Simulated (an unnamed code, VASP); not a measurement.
# ThTi2O6 (ThTi2O6 (C2/m)): VASP beside the unnamed code

Wanted: the spread between two codes on one cell, functional and k mesh. The cell is taken from a series of runs on this material, whose earlier steps may have relaxed or scaled it; both programs get it as it stands.

Method: plane waves, with VASP 6.6.1 beside it; single point at PBE, in the unnamed code.

### 1. The structure

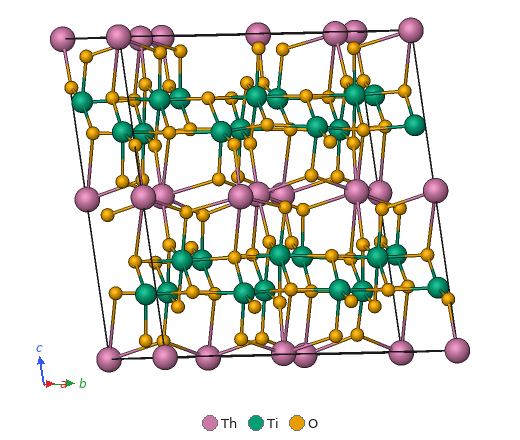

The cell as given, slightly off an axis (thorium pink, titanium teal, oxygen orange). Bonds to atoms that aren't drawn are left out. Some periodic images of atoms are drawn too.

The cell holds 108 atoms: 12 Th, 24 Ti and 72 O. Its edges and angles: a = 9.822 Å, b = 11.472 Å, c = 14.072 Å, α = 90.0°, β = 118.8°, γ = 90.0°. It derives from ThTi2O6 (C2/m), repeated 1×3×2. As first built, before any earlier steps moved the atoms: ThTi2O6, space group C2/m, measured structure (Crystallography Open Database), 1 x 3 x 2 conventional cells; every coordinate displaced by a Gaussian of 0.01 A.

### 2. The unnamed code: single point, PBE

The unnamed code runs on its default PAW (the set named soft_2) files.

With cell and atoms fixed, the geometry can't cause a difference; cores, projectors, grids and the points listed under the comparison can.

Contents of input.yaml:

```yaml
crystal:
  lattice:
    - [9.822, 0.0, 0.0]
    - [0.0, 11.472, 0.0]
    - [-6.78784, 0.0, 12.32665]
  atoms:
    - { symbol: Th, position: [0.00085, 0.99801, 0.999] }
    - { symbol: Th, position: [0.49029, 0.16969, 0.99472] }
    - { symbol: Ti, position: [0.82226, 0.99784, 0.19662] }
    - { symbol: Ti, position: [0.17995, 0.99501, 0.30394] }
    - { symbol: Ti, position: [0.32228, 0.16986, 0.20257] }
    - { symbol: Ti, position: [0.67339, 0.16697, 0.30005] }
    - { symbol: O, position: [0.79349, 0.16424, 0.20109] }
    - { symbol: O, position: [0.20444, 0.16543, 0.29679] }
    - { symbol: O, position: [0.29199, 0.99731, 0.20386] }
    - { symbol: O, position: [0.70031, 0.0009, 0.2998] }
    - { symbol: O, position: [0.98374, 0.99557, 0.15942] }
    - { symbol: O, position: [0.02042, 0.97903, 0.34561] }
    - { symbol: O, position: [0.48482, 0.16619, 0.15711] }
    - { symbol: O, position: [0.53051, 0.15804, 0.34983] }
    - { symbol: O, position: [0.64769, 0.00783, 0.0528] }
    - { symbol: O, position: [0.35119, 0.99713, 0.44772] }
    - { symbol: O, position: [0.16851, 0.16054, 0.05181] }
    - { symbol: O, position: [0.85002, 0.17108, 0.44983] }
    - { symbol: Th, position: [0.99736, 0.00348, 0.49836] }
    - { symbol: Th, position: [0.5127, 0.161, 0.50192] }
    - { symbol: Ti, position: [0.82643, 0.99838, 0.70371] }
    - { symbol: Ti, position: [0.17536, 0.99989, 0.80176] }
    - { symbol: Ti, position: [0.32174, 0.1658, 0.69861] }
    - { symbol: Ti, position: [0.67508, 0.16939, 0.80163] }
    - { symbol: O, position: [0.78194, 0.16581, 0.69853] }
    - { symbol: O, position: [0.2116, 0.17205, 0.80402] }
    - { symbol: O, position: [0.28115, 0.00123, 0.70353] }
    - { symbol: O, position: [0.73627, 0.99719, 0.81086] }
    - { symbol: O, position: [0.98027, 0.00528, 0.66188] }
    - { symbol: O, position: [0.02346, 0.99954, 0.84777] }
[... 72 atom lines left out ...]
    - { symbol: O, position: [0.48222, 0.84581, 0.65342] }
    - { symbol: O, position: [0.51955, 0.84618, 0.84407] }
    - { symbol: O, position: [0.6567, 0.65328, 0.5554] }
    - { symbol: O, position: [0.3316, 0.68008, 0.95081] }
    - { symbol: O, position: [0.14933, 0.83893, 0.5514] }
    - { symbol: O, position: [0.84295, 0.8251, 0.94809] }
kpoints:
  mp_grid: { grid: [1, 1, 1] }
hamiltonian:
  xc: pbe
scf:
  occupations: { method: gaussian, width: 0.05 }
output:
  forces: true
  stress: true
  populations: true
  dos:
    method: { smearing: { sigma: 0.08 } }
    de: 0.1
    projected: { site_lists: { O: [O], Th: [Th], Ti: [Ti] } }
  eigenvalues: true
  write_density: true
  write_potential: true
  volumetric_format: npy
```

Run with:

```sh
dft run input.yaml --threads 4 --pin off --max-ram 8192MiB --backend cpu --events-out ev --progress --plain --runs-dir out
```

Numbers of over 12 decimals in the logs are rounded to 6 here.

The log of the run:

```text
Th: projections on atomic orbitals take those of the free atom [Xe 4f14 5d10] 5f0 6s2 6p6 6d2 7s2, of charge +0.00 (hamiltonian.pseudopotentials.projection_atoms); the dataset's partial waves leave at most 9.8e-5 of an orbital's norm unspanned inside its sphere
Engine: dft, aarch64-unknown-linux-gnu
Pseudopotentials: kind: paw
Pseudopotential: Th, paw, valence charge 12, recommended cutoff 420 eV (normal), Th.paw
Pseudopotential: Ti, paw, valence charge 12, recommended cutoff 420 eV (normal), Ti.paw
Pseudopotential: O, paw, valence charge 6, recommended cutoff 420 eV (normal), O.paw
Functional definition: PBE
  parameter kappa = 0.804
  parameter beta = 0.066725
  exchange = pbe_x(kappa = kappa, mu = beta*pi^2/3)
  correlation = pbe_c(beta = beta)
Crystal: 108 atoms, lattice volume = 1388.942 Å³
Basis set: ecut = 420 eV, 27193 PW (Γ), exchange–correlation on 144×160×192 points (8 copies of the dense FFT grid, shifted against one another)
Bands: 540, of which v1, the nominal top of the filled ones, is band 432 counted from 1 (431 counted from 0)
Symmetry: 1 space group operations
Space group: P1 (ITA 1), of the structure as read, at distance tolerance 1.1e-4 Å
k-points: 1
Non-local potential: Th, projectors of the file, l = 0: 3, l = 1: 2, l = 2: 2, l = 3: 3
Non-local potential: Ti, projectors of the file, l = 0: 3, l = 1: 2, l = 2: 3, l = 3: 1
Non-local potential: O, projectors of the file, l = 0: 2, l = 1: 2, l = 2: 1
PAW form: soft (Blöchl's): semilocal exchange-correlation on the pseudo side does not see the compensation charge
PAW one-centre angular grid: Th, 590 points (default); XC on 64 Gauss nodes
PAW one-centre angular grid: Ti, 590 points (default); XC on 64 Gauss nodes
PAW one-centre angular grid: O, 110 points (default); XC on 64 Gauss nodes
Initial density: superposition of atomic densities (neutral atoms: chi_scale 0, normalization atom), corrected by the library's trained network
Initial wavefunctions: pseudopotential atomic-orbital guess
Functional: x = pbe(κ = 0.804, μ = 0.219515), c = pbe(β = 0.066725)
SCF iter   1: F=—  HF=-259828.492795 eV  |F-HF|=—  |Δ(HF+E_count)|=         —  Δρ=3.29e-3  dr2=8.92e-2  ethr=1.77e-3  ⟨swp⟩=5.0  Hψ=2056  notcnv=0  defer=19
preconditioner: auto → Resta (q_TF=auto, 2.521 Å⁻¹)  ε∞=6.5  [insulator: Δε(μ)=2.703 eV  Ē_g=10.837 eV  σ=0.050 eV  W_gap=1.00  n_scr=362 (ndim 8)  ℏωp=25.4 eV  f_vac=0.073  D(μ)=0.00/eV (n_scr^D=0)  ε∞_Penn≈6.5]
SCF iter   2: F=—  HF=-259828.518856 eV  |F-HF|=—  |Δ(HF+E_count)|=   2.61e-2  Δρ=1.77e-3  dr2=1.83e-2  ethr=1.03e-5  ⟨swp⟩=2.0  Hψ=1029  notcnv=0  defer=26
SCF iter   3: F=—  HF=-259828.530207 eV  |F-HF|=—  |Δ(HF+E_count)|=   1.14e-2  Δρ=8.77e-4  dr2=6.86e-3  ethr=2.11e-6  ⟨swp⟩=2.0  Hψ=652  notcnv=0  defer=26
SCF iter   4: F=—  HF=-259828.534123 eV  |F-HF|=—  |Δ(HF+E_count)|=   3.92e-3  Δρ=2.83e-4  dr2=1.28e-3  ethr=7.94e-7  ⟨swp⟩=2.0  Hψ=683  notcnv=0  defer=26
SCF iter   5: F=—  HF=-259828.534104 eV  |F-HF|=—  |Δ(HF+E_count)|=   1.91e-5  Δρ=1.15e-4  dr2=1.97e-4  ethr=1.48e-7  ⟨swp⟩=2.0  Hψ=651  notcnv=0  defer=26
SCF iter   6: F=—  HF=-259828.534125 eV  |F-HF|=—  |Δ(HF+E_count)|=   2.15e-5  Δρ=5.56e-5  dr2=5.15e-5  ethr=2.28e-8  ⟨swp⟩=2.0  Hψ=689  notcnv=0  defer=26
SCF iter   7: F=—  HF=-259828.535781 eV  |F-HF|=—  |Δ(HF+E_count)|=   1.66e-3  Δρ=2.41e-5  dr2=8.96e-6  ethr=5.96e-9  ⟨swp⟩=2.0  Hψ=855  notcnv=0  defer=26
SCF iter   8: F=—  HF=-259828.535784 eV  |F-HF|=—  |Δ(HF+E_count)|=   2.94e-6  Δρ=1.51e-5  dr2=3.79e-6  ethr=1.04e-9  ⟨swp⟩=2.0  Hψ=867  notcnv=0  defer=26
SCF iter   9: F=—  HF=-259828.535784 eV  |F-HF|=—  |Δ(HF+E_count)|=   7.22e-7  Δρ=4.62e-6  dr2=4.21e-7  ethr=4.39e-10  ⟨swp⟩=2.0  Hψ=867  notcnv=0  defer=26
SCF iter  10: F=—  HF=-259828.535785 eV  |F-HF|=—  |Δ(HF+E_count)|=   2.61e-7  Δρ=3.77e-6  dr2=2.15e-7  ethr=1.16e-11  ⟨swp⟩=22.0  Hψ=4433  notcnv=0
SCF iter  11: F=-259828.535785 eV  HF=-259828.535785 eV  |F-HF|=5.30e-9  |Δ(HF+E_count)|=   1.02e-8  Δρ=1.34e-6  dr2=2.60e-8  ethr=1.16e-11  ⟨swp⟩=7.0  Hψ=3272  notcnv=0
SCF 1 converged in 11 iterations: F = -259828.535785 eV  dr2 = 2.60e-8
  greatest PAW one-centre occupation: 0.999 electrons in one spin orbital (limit 2), on the Ti atom at site 21 (counted from 0), in its partial waves of l = 0
SCF converged after 11 iterations
Free energy (F): -259828.535785 eV
Harris-Foulkes:  -259828.535785 eV  (|F-HF|=5.30e-9)
Internal energy: -259828.535785 eV  (E = F + TS)
E sigma→0 (E₀):  -259828.535785 eV
Fermi energy:    9.833381 eV
--- Per-component energies (eV) ---
  E_band       = -5227.206700
  E_kinetic    = 21929.395187
  E_local      = -58625.867093  (includes V_loc(G=0)·N_el)
  E_nonlocal   = 5421.476227
  E_hartree    = 22543.144805
  E_xc         = -12376.863448
  E_vxc        = -11909.362938  (∫ρ·V_xc dr)
  E_paw        = -181042.863938  (= ΣΔE_a)
  E_vpaw       = -7129.315282  (= ΣTr[D̂ρ^β])
[...]
atom  94  Ti    -0.70232646     0.40146232     1.10092826
  atom  95  Ti     1.17789062     0.31803095    -0.82102512
  atom  96  Ti    -1.32963954     0.02818162     0.30889265
  atom  97  O     -0.47443572     0.30665229     0.89704660
  atom  98  O      0.87819698    -0.21824868    -0.64915465
  atom  99  O     -0.89192621    -0.87691782     0.49053485
  atom 100  O      0.72351698     0.41805201    -0.52347618
  atom 101  O     -0.20409034     0.04358138     0.35818625
  atom 102  O     -0.34666957     0.51480923    -0.88786672
  atom 103  O     -0.86299616    -0.38255143     0.66842970
  atom 104  O      1.12097277    -0.29738715    -1.10911464
  atom 105  O      0.11705314     0.22224080     1.00958694
  atom 106  O      0.69402830    -0.91210870    -0.68836884
  atom 107  O      0.67114469    -0.04503306     1.11180075
  atom 108  O     -0.22593965     0.39211957    -0.57741744
  max |Σ_I F_I| component: 3.52e-5 eV/Å
--- Stress (GPa, compression-positive) ---
        0.821852       0.061605      -0.343633
        0.061605       4.590996       0.123334
       -0.343632       0.123334       1.185941
  P = ⅓ Tr σ = 2.1996 GPa (21.996 kbar)
--- Band table (eV) ---
  k-point 0: bands = [... 428 lower, 8.4105, 8.4473, 8.4778, 8.4890, 11.1777, 11.3743, 11.3943, 11.4859, ... 104 higher]
--- Löwdin populations: 108 sites ---
  site symbol       q [e]
     0     Th     10.8886
     1     Th     10.9144
     2     Ti     10.6647
     3     Ti     10.6499
     4     Ti     10.6475
     5     Ti     10.6627
     6      O      6.6845
     7      O      6.6836
     8      O      6.6657
     9      O      6.6485
    10      O      6.5891
    11      O      6.6003
    12      O      6.5898
    13      O      6.5519
    14      O      6.5333
    15      O      6.5577
    16      O      6.5483
    17      O      6.5333
    18     Th     10.8809
    19     Th     10.9018
    20     Ti     10.6509
    21     Ti     10.6679
    22     Ti     10.6579
    23     Ti     10.6639
[...]
100      O      6.5928
   101      O      6.5642
   102      O      6.6130
   103      O      6.5733
   104      O      6.5481
   105      O      6.5633
   106      O      6.5197
   107      O      6.5356
  spilling = 0.003174 (of n_electrons = 864.000000)
```

It took 51 s on 4 threads of Arm Neoverse V1, shared host; peak memory 2.3 GiB.

The column dr2 measures how far the density is from self-consistency, as an energy; F and HF (Harris–Foulkes) agree once it is small.

### 3. VASP: single point, PBE

The same cell, functional, mesh and smearing now go to VASP, with its own data sets and cutoff.

Lines of VASP's logs that name or quote its potential files are left out.

Contents of INCAR:

```
SYSTEM = ThTi2O6
PREC = Accurate
ENCUT = 520
EDIFF = 1E-05
NELM = 200
ISMEAR = 0
SIGMA = 0.05
LREAL = Auto
ALGO = All
GGA = PE
NBANDS = 507
LASPH = .TRUE.
LORBIT = 11
LWAVE = .FALSE.
LCHARG = .FALSE.
ISIF = 2
```

Contents of POSCAR:

```
ThTi2O6
1.0
    9.8220000000      0.0000000000      0.0000000000
    0.0000000000     11.4720000000      0.0000000000
   -6.7878400000      0.0000000000     12.3266500000
Th Ti O
12 24 72
Direct
    0.0008500000      0.9980100000      0.9990000000
    0.4902900000      0.1696900000      0.9947200000
    0.9973600000      0.0034800000      0.4983600000
    0.5127000000      0.1610000000      0.5019200000
    0.0059800000      0.3360400000      0.9973700000
    0.4897000000      0.5025300000      0.0048600000
    0.9872200000      0.3374600000      0.4938300000
    0.4895300000      0.4932800000      0.5010400000
    0.0048500000      0.6664100000      0.9983400000
    0.5022600000      0.8341900000      0.9951200000
    0.0048600000      0.6697200000      0.4984900000
    0.5154200000      0.8263000000      0.5019200000
    0.8222600000      0.9978400000      0.1966200000
    0.1799500000      0.9950100000      0.3039400000
    0.3222800000      0.1698600000      0.2025700000
    0.6733900000      0.1669700000      0.3000500000
    0.8264300000      0.9983800000      0.7037100000
    0.1753600000      0.9998900000      0.8017600000
    0.3217400000      0.1658000000      0.6986100000
    0.6750800000      0.1693900000      0.8016300000
    0.8199600000      0.3340300000      0.1935700000
    0.1664000000      0.3319800000      0.3009700000
    0.3235400000      0.5012800000      0.2016500000
    0.6765800000      0.5016000000      0.3096300000
    0.8238200000      0.3355300000      0.6974600000
    0.1739500000      0.3355500000      0.8057600000
    0.3312600000      0.4966700000      0.7053600000
    0.6778100000      0.5003400000      0.8049400000
    0.8245600000      0.6605300000      0.1968000000
    0.1784500000      0.6736700000      0.3044000000
[... 72 atom lines left out ...]
    0.4822200000      0.8458100000      0.6534200000
    0.5195500000      0.8461800000      0.8440700000
    0.6567000000      0.6532800000      0.5554000000
    0.3316000000      0.6800800000      0.9508100000
    0.1493300000      0.8389300000      0.5514000000
    0.8429500000      0.8251000000      0.9480900000
```

Contents of KPOINTS:

```
Automatic mesh
0
Gamma
1 1 1
0 0 0
```

PAW data sets: Th, Ti_sv and O (PBE family, release 64).

Run with:

```sh
export OMP_NUM_THREADS=5
mpirun -np 1 vasp_gam
```

The log of the run:

```text
[banner, memory and clock lines left out]
running    1 mpi-ranks, on    1 nodes
[...]
Offloading initialized ...    1 GPUs detected
[...]
LDA part: xc-table for (Slater+PW92), standard interpolation
 POSCAR, INCAR and KPOINTS ok, starting setup
[...]
entering main loop
       N       E                     dE             d eps       ncg     rms           ort
DAV:   1     0.170599941145E+05    0.17060E+05   -0.48853E+05   507   0.209E+03
DAV:   2     0.397708291691E+04   -0.13083E+05   -0.12645E+05   507   0.620E+02
DAV:   3    -0.529294108685E+03   -0.45064E+04   -0.43496E+04   507   0.291E+02
DAV:   4    -0.122402194725E+04   -0.69473E+03   -0.69198E+03   507   0.127E+02
DAV:   5    -0.126238437172E+04   -0.38362E+02   -0.38329E+02   507   0.285E+01
SDA:   6    -0.373149584786E+03    0.88923E+03   -0.38329E+02   507   0.339E+04   0.000E+00
 gam= 0.000 g(H,U,f)=  0.318E+04 0.210E+03 0.379E-25 ort(H,U,f) = 0.000E+00 0.000E+00 0.000E+00
 gam= 0.000 trial= 0.400  step=  0.2840 mean=  0.4000
[...]
gam= 0.928 trial= 0.598  step=  0.7244 mean=  0.5977
CGA:  36    -0.991041295876E+03   -0.17899E-04   -0.17838E-04   507   0.408E-04   0.975E-06
 gam= 0.887 g(H,U,f)=  0.390E-04 0.179E-05 0.199E-17 ort(H,U,f) = 0.219E-05-0.122E-05-0.253E-17
 gam= 0.887 trial= 0.610  step=  0.9763 mean=  0.6104
CGA:  37    -0.991041314762E+03   -0.18886E-04   -0.20348E-04   507   0.416E-04  -0.798E-05
 gam= 1.020 g(H,U,f)=  0.399E-04 0.173E-05 0.226E-21 ort(H,U,f) =-0.666E-05-0.132E-05 0.181E-20
 gam= 1.020 trial= 0.647  step=  0.7928 mean=  0.6470
CGA:  38    -0.991041327513E+03   -0.12751E-04   -0.13271E-04   507   0.402E-04  -0.712E-05
 gam= 0.965 g(H,U,f)=  0.375E-04 0.263E-05 0.728E-18 ort(H,U,f) =-0.589E-05-0.123E-05-0.448E-18
 gam= 0.965 trial= 0.662  step=  0.6348 mean=  0.6615
CGA:  39    -0.991041338088E+03   -0.10575E-04   -0.10567E-04   507   0.263E-04  -0.589E-06
 gam= 0.655 g(H,U,f)=  0.249E-04 0.144E-05 0.149E-17 ort(H,U,f) =-0.872E-06 0.282E-06-0.128E-17
 gam= 0.655 trial= 0.659  step=  0.5381 mean=  0.6589
CGA:  40    -0.991041344921E+03   -0.68337E-05   -0.69746E-05   507   0.156E-04   0.233E-05
 gam= 0.595 g(H,U,f)=  0.148E-04 0.880E-06 0.723E-38 ort(H,U,f) = 0.205E-05 0.284E-06 0.349E-37
 gam= 0.595 trial= 0.647  step=  0.5836 mean=  0.6468
 final diagonalization occupied
   1 F= -.99104134E+03 E0= -.99104134E+03  d E =-.162485E-31
```

From OUTCAR (step 3):

```text
  Total       11.1129393     44.6197124     14.5198776      0.6205748      1.0949452     -2.8403327
  in kB       12.8190367     51.4698872     16.7490201      0.7158477      1.2630450     -3.2763906
  external PRESSURE =      27.0126480 kB  Pullay stress =       0.0000000 kB

 POSITION                                       TOTAL-FORCE (eV/Angst)
 -----------------------------------------------------------------------------------
     -6.77270     11.44917     12.31432        -0.578454      0.497744      0.650765
     -1.93637      1.94668     12.26157        -0.465891     -0.449759      0.491337
      6.41328      0.03992      6.14311        -0.011182      0.105308      0.433788
      1.62879      1.84699      6.18699        -1.221391      0.722859      0.578007
     -6.71125      3.85505     12.29423        -0.231364     -1.443488      1.453583
      4.77684      5.76502      0.05991        -0.547111      0.315064     -0.752752
      6.34444      3.87134      6.08727         0.371018      0.076869      0.964090
      1.40718      5.65891      6.17614        -0.191317      0.306632     -0.630301
     -6.72894      7.64506     12.30619        -0.279952     -0.937131      0.953653
[...]
4.96867      3.89038      3.76333         0.606819     -0.157167     -0.314867
      8.48133      3.84266      1.84444         0.114167      0.076689      0.397893
     -2.14491      3.79735      4.20265        -0.569033      0.120126      0.072947
      3.68371      5.90797      2.01060        -0.845274     -0.403809      0.824184
[...]
-----------------------------------------------------------------------------------
    total drift:                               -0.004205     -0.005800      0.007124

  FREE ENERGIE OF THE ION-ELECTRON SYSTEM (eV)
  ---------------------------------------------------
  free  energy   TOTEN  =      -991.0413449212 eV

  energy  without entropy=     -991.0413449212  energy(sigma->0) =     -991.04134492

[... 3 further parts left out ...]
[key lines of the parts left out:]
E-fermi :   3.9776
```

This run has no spin polarisation, although Ti can carry a moment.

### 4. Side by side

Known differences besides the PAW data sets themselves: the cutoff is 420 eV in the unnamed code and 520 eV in VASP (PREC = Accurate, projectors in real space). Total energies have different zeros and are not compared.

Both answers:

```
              quantity  unnamed  VASP  difference
        pressure (GPa)    2.20   2.70       -0.50
gap on the k mesh (eV)   2.689  2.673      +0.016
```

Forces on 10 of the 108 atoms, picked by the larger force of the two programs (eV/Å; atoms numbered as in POSCAR):

```
atom         unnamed x, y, z            VASP x, y, z
 Th5   -0.216, -1.407, 1.399   -0.231, -1.443, 1.454
Ti15   0.883, -0.719, -1.797   0.892, -0.725, -1.769
Ti32    -2.152, 0.022, 1.021    -2.165, 0.036, 1.003
Ti33   0.960, -0.183, -1.460   0.934, -0.166, -1.453
 O40    1.579, 0.326, -0.534    1.578, 0.323, -0.528
 O57    0.749, -1.389, 1.235    0.777, -1.432, 1.222
 O62    0.836, 0.430, -1.428    0.835, 0.449, -1.414
 O72  -0.659, -0.625, -1.495  -0.674, -0.624, -1.469
 O78   1.625, -0.249, -1.542   1.635, -0.248, -1.558
 O84   -0.930, 0.349, -1.408   -0.953, 0.364, -1.396
```

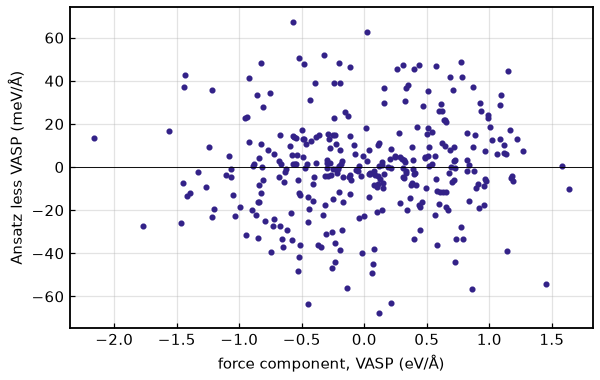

Difference of the force components against their size.

The forces differ by 23 meV/Å r.m.s., which is 3.4 % of the r.m.s. force of 0.68 eV/Å (both taken over all components).

### 5. Outcome

```json
{
  "r.m.s. force difference (single point, PBE)": "3.4 % of the r.m.s. force",
  "difference in pressure (single point, PBE)": "-0.50 GPa"
}
```

**Reading.** The r.m.s. force difference is 3.4 % of the r.m.s. force (single point, PBE), beyond the 3 % picked in this series as the mark of a large difference. No further run was made for the single point, PBE pair, so its cause stays open. Differences of this kind measure data sets and numerical settings, not the functional's error against experiment.

[Lines on the potential files, build, host, timing and source positions are cut from VASP's logs without a mark.]

[Logs are printed without paths, hosts, clocks, repeated set-up lines and the standing remarks that a program may print on its own settings, such as how far it seeks lower states.]

[Hosts, paths, dates, database ids (printed as entryN), source tags and the programs' standing remarks are cut or masked in the printed files.]
